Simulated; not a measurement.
# Single-point calculation, with input and output: ZnS

ZnS (P6₃mc, 4 atoms in the cell), computed with DFT, RPBE, plane waves, PAW, no spin polarisation.

The structure derives from an entry of the Crystallography Open Database. Figures and captions count atoms from 1; the log counts them from 0 in places.

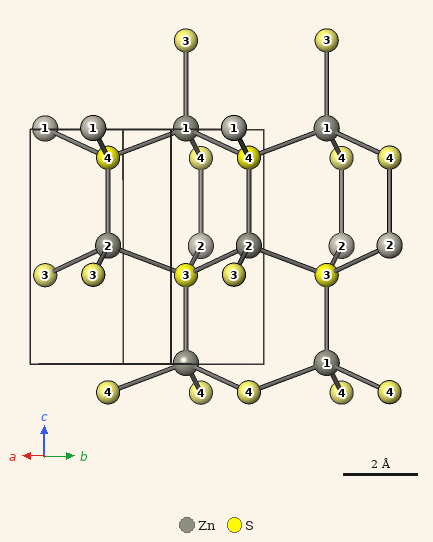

The input geometry (ball-and-stick view of the cell of the calculation, repeated 1 × 2 × 1, seen at an oblique angle; neighbours outside the cell are drawn fainter; atoms are numbered from 1 in the order of the input). Near neighbours in the crystal (not all of them lie inside the picture): Zn has 4 S at 2.38 to 2.39 Å; S has 4 Zn at 2.38 to 2.39 Å.

Key numbers

```csv
quantity,value
outcome,converged
space group (tolerance 0.01 Å),P6₃mc (186)
electrons treated,36
free energy,−8463.2517 eV
Fermi energy,6.319 eV
gap on the k-point mesh,2.12 eV
pressure,0.48 GPa
largest force (length of the vector),0.004 eV/Å
hardware,"1 thread of Intel Xeon @ 2.50GHz (Skylake/Cascade Lake), 32 GiB of memory available, shared host"
wall time,20 s
peak memory,0.49 GiB
```

Settings chosen away from the usual ones: kpoints.mp_grid.grid set to [15, 15, 8] (from [12, 12, 6]); scf.occupations.method set to cold (from gaussian); scf.occupations.width set to 0.005 (from 0.02); hamiltonian.xc set to rpbe (from pbe).

Input
```yaml
crystal:
  lattice:
    - [3.8835696191, 0.0, 0.0]
    - [-1.9417848096, 3.3632699475, 0.0]
    - [0.0, 0.0, 6.3677665077]
  atoms:
    - { symbol: Zn, position: [0.3333333333, 0.6666666667, 0.0052197925] }
    - { symbol: Zn, position: [0.6666666667, 0.3333333333, 0.5052197925] }
    - { symbol: S, position: [0.3333333333, 0.6666666667, 0.3797802075] }
    - { symbol: S, position: [0.6666666667, 0.3333333333, 0.8797802075] }
basis:
  ecutwfc: 420
kpoints:
  mp_grid: { grid: [15, 15, 8] }
hamiltonian:
  xc: rpbe
scf:
  occupations: { method: cold, width: 0.005 }
output:
  forces: true
  eigenvalues: true
  stress: true
```

Command:
```bash
dft run input.yaml --threads 1 --pin off --max-ram 2560MiB --backend cpu --events-out ev --progress --plain --runs-dir out
```

Log
```
Engine: dft, x86_64-unknown-linux-gnu
Pseudopotentials: kind: paw
Pseudopotential: Zn, paw, valence charge 12, recommended cutoff 420 eV (normal), Zn.paw
Pseudopotential: S, paw, valence charge 6, recommended cutoff 420 eV (normal), S.paw
Functional definition: RPBE
  parameter kappa = 0.804
  parameter beta = 0.06672455060314922
  exchange = rpbe_x(kappa = kappa, mu = beta*pi^2/3)
  correlation = pbe_c(beta = beta)
Crystal: 4 atoms, lattice volume = 83.173 Å³
Basis set: ecut = 420 eV, 1653 PW (Γ), exchange–correlation on 54×54×90 points (8 copies of the dense FFT grid, shifted against one another)
Bands: 22, of which v1, the nominal top of the filled ones, is band 18 counted from 1 (17 counted from 0)
Symmetry: 12 space group operations
Space group: P63mc (ITA 186), of the structure as read, at distance tolerance 4.4e-5 Å
k-points: 135 of 1800 (time reversal used)
Non-local potential: Zn, projectors of the file, l = 0: 2, l = 1: 2, l = 2: 3, l = 3: 1
Non-local potential: S, projectors of the file, l = 0: 2, l = 1: 2, l = 2: 2
PAW form: soft (Blöchl's): semilocal exchange-correlation on the pseudo side does not see the compensation charge
PAW frozen core: Zn, regenerated for the run's functional, and the local potential with it (the file was generated under x = pbe(κ = 0.804, μ = 0.2195149727645171), c = pbe(β = 0.06672455060314922))
PAW frozen core: S, regenerated for the run's functional, and the local potential with it (the file was generated under x = pbe(κ = 0.804, μ = 0.2195149727645171), c = pbe(β = 0.06672455060314922))
PAW one-centre angular grid: Zn, 590 points (default); XC on 64 Gauss nodes
PAW one-centre angular grid: S, 110 points (default); XC on 64 Gauss nodes
Initial density: superposition of atomic densities (neutral atoms: chi_scale 0, normalization atom), corrected by the library's trained network
Initial wavefunctions: pseudopotential atomic-orbital guess
Functional: x = rpbe, c = pbe(β = 0.06672455060314922)
SCF iter   1: F=—  HF=-8463.252315 eV  |F-HF|=—  |Δ(HF+E_count)|=         —  Δρ=3.91e-3  dr2=6.95e-3  ethr=1.77e-3  ⟨swp⟩=6.2  Hψ=14600  notcnv=0
preconditioner: auto → Resta (q_TF=auto, 2.373 Å⁻¹)  ε∞=6.4  [insulator: Δε(μ)=2.132 eV  Ē_g=10.511 eV  σ=0.005 eV  W_gap=1.00  n_scr=22 (ndim 8)  ℏωp=24.4 eV  f_vac=0.045  D(μ)=0.00/eV (n_scr^D=0)  ε∞_Penn≈6.4]
SCF iter   2: F=—  HF=-8463.251646 eV  |F-HF|=—  |Δ(HF+E_count)|=   6.68e-4  S|Δr|=    0.00e0  Δρ=1.26e-3  dr2=1.35e-3  ethr=1.93e-5  ⟨swp⟩=2.0  Hψ=6917  notcnv=0
SCF iter   3: F=—  HF=-8463.251501 eV  |F-HF|=—  |Δ(HF+E_count)|=   1.45e-4  S|Δr|=    0.00e0  Δρ=9.72e-4  dr2=6.12e-4  ethr=3.74e-6  ⟨swp⟩=2.0  Hψ=5670  notcnv=0
SCF iter   4: F=—  HF=-8463.251655 eV  |F-HF|=—  |Δ(HF+E_count)|=   1.54e-4  S|Δr|=    0.00e0  Δρ=4.48e-4  dr2=1.76e-4  ethr=1.70e-6  ⟨swp⟩=2.0  Hψ=3510  notcnv=0
SCF iter   5: F=—  HF=-8463.251728 eV  |F-HF|=—  |Δ(HF+E_count)|=   7.31e-5  S|Δr|=    0.00e0  Δρ=1.04e-4  dr2=1.30e-5  ethr=4.88e-7  ⟨swp⟩=2.0  Hψ=4368  notcnv=0
SCF iter   6: F=—  HF=-8463.251680 eV  |F-HF|=—  |Δ(HF+E_count)|=   4.85e-5  S|Δr|=    0.00e0  Δρ=1.78e-5  dr2=4.66e-7  ethr=3.60e-8  ⟨swp⟩=2.0  Hψ=5913  notcnv=0
SCF iter   7: F=-8463.251682 eV  HF=-8463.251682 eV  |F-HF|=8.87e-8  |Δ(HF+E_count)|=   2.08e-6  S|Δr|=    0.00e0  Δρ=4.41e-6  dr2=2.40e-8  ethr=2.78e-10  ⟨swp⟩=6.9  Hψ=14401  notcnv=0
SCF 1 converged in 7 iterations: F = -8463.251682 eV  dr2 = 2.40e-8
  greatest PAW one-centre occupation: 0.984 electrons in one spin orbital (limit 2), on the Zn atom at site 1 (counted from 0), in its partial waves of l = 2
```

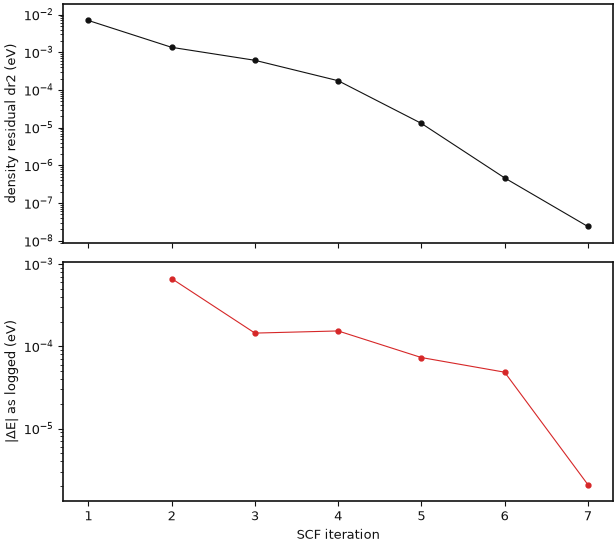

Convergence of the self-consistent field: density residual dr2 and size of the energy change against the SCF iteration. The residual falls at every step.

```
SCF converged after 7 iterations
Stability not checked: this state was not tested for a lower state beside it, because cold or Methfessel-Paxton smearing, or corrected tetrahedra, fill the levels in a way that the test cannot read (fill_not_monotonic; see scf.lower_state_search)
Free energy (F): -8463.251682 eV
Harris-Foulkes:  -8463.251682 eV  (|F-HF|=8.87e-8)
Internal energy: -8463.251682 eV  (E = F + TS)
E sigma→0 (E₀):  -8463.251682 eV
Fermi energy:    6.319485 eV
Step filling:    the computed levels leave a gap of 2.1233 eV = 424.7 smearing widths at the electron count; against every level under it full and every level over it empty, smearing changes F+E_penalty+E_count by +0.00e0 meV and its σ→0 estimate by +0.00e0 meV
--- Per-component energies (eV) ---
  E_band       = -2.290148
  E_kinetic    = 474.046761
  E_local      = -4156.943888  (includes V_loc(G=0)·N_el)
  E_nonlocal   = 1285.817709
  E_hartree    = 1738.500059
  E_xc         = -468.624036
  E_vxc        = -276.100703  (∫ρ·V_xc dr)
  E_paw        = -4875.572509  (= ΣΔE_a)
  E_vpaw       = -806.104503  (= ΣTr[D̂ρ^β])
  E_aug_tail   = -0.000697  (compensation charges beyond the density's cutoff)
  E_ewald      = -2460.253954
  E_core_change = -0.221126  (= ΣΔE_core)
  E_smearing   = -0.000000  (= −TS)
  E_closure    = -0.000000  (closes the sum)
  Σ components = -8463.251682   (vs F -8463.251682, Δ=0.00e0)
--- Forces (eV/Å), atoms counted from 1 ---
  atom   1  Zn    -0.00000000    -0.00000000    -0.00432856
  atom   2  Zn     0.00000000     0.00000000    -0.00432856
  atom   3  S     -0.00000000    -0.00000000     0.00431289
  atom   4  S      0.00000000     0.00000000     0.00431289
  max |Σ_I F_I| component: 3.13e-5 eV/Å
--- Stress (GPa, compression-positive) ---
        0.496912      -0.000000       0.000000
       -0.000000       0.496912       0.000000
        0.000000       0.000000       0.456180
  P = ⅓ Tr σ = 0.4833 GPa (4.833 kbar)
--- Band table (eV; the first three rows and the last of 135) ---
  k-point 0: bands = ["-7.5398", "-6.7119", "-0.8548", "-0.8445", "-0.8445", "-0.7701", "-0.7701", "-0.4500", "-0.4500", "-0.3839", "-0.3839", "-0.2358", "0.3307", "4.4458", "4.4458", "5.1863", "5.2543", "5.2543", "7.3776", "8.3781", "11.6544", "11.6544"]
  k-point 1: bands = ["-7.5126", "-6.7488", "-0.8555", "-0.8426", "-0.8426", "-0.7739", "-0.7739", "-0.4468", "-0.4468", "-0.3927", "-0.3857", "-0.3857", "0.6051", "4.4742", "4.4742", "4.8523", "5.2208", "5.2208", "7.6803", "8.4154", "11.6758", "11.6758"]
  k-point 2: bands = ["-7.4335", "-6.8509", "-0.8547", "-0.8367", "-0.8367", "-0.7843", "-0.7843", "-0.5948", "-0.4379", "-0.4379", "-0.3911", "-0.3911", "1.1475", "4.1504", "4.5561", "4.5561", "5.1267", "5.1267", "8.2453", "8.5205", "11.6021", "11.7475"]
  k-point 134: bands = ["-6.4951", "-6.4951", "-0.7169", "-0.7169", "-0.6916", "-0.6916", "-0.5026", "-0.5026", "-0.4467", "-0.4467", "-0.1259", "-0.1259", "0.8161", "0.8161", "2.5122", "2.5122", "4.0315", "4.0315", "9.7653", "9.7653", "11.7659", "11.7659"]
```

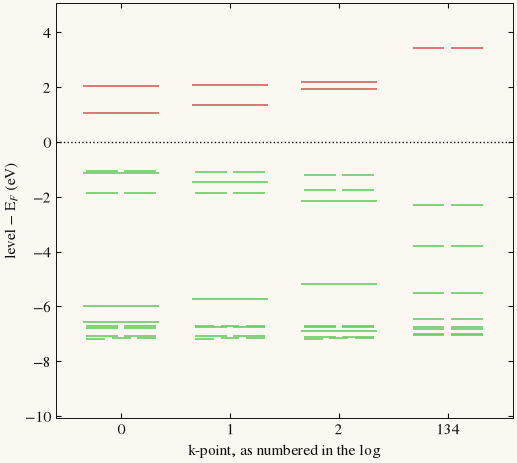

Kohn–Sham levels near the Fermi level (dotted) at the few k-points that the log prints; levels within 0.02 eV of each other stand side by side. Among these points the highest filled and lowest empty levels are 2.12 eV apart, which is the gap on the mesh.
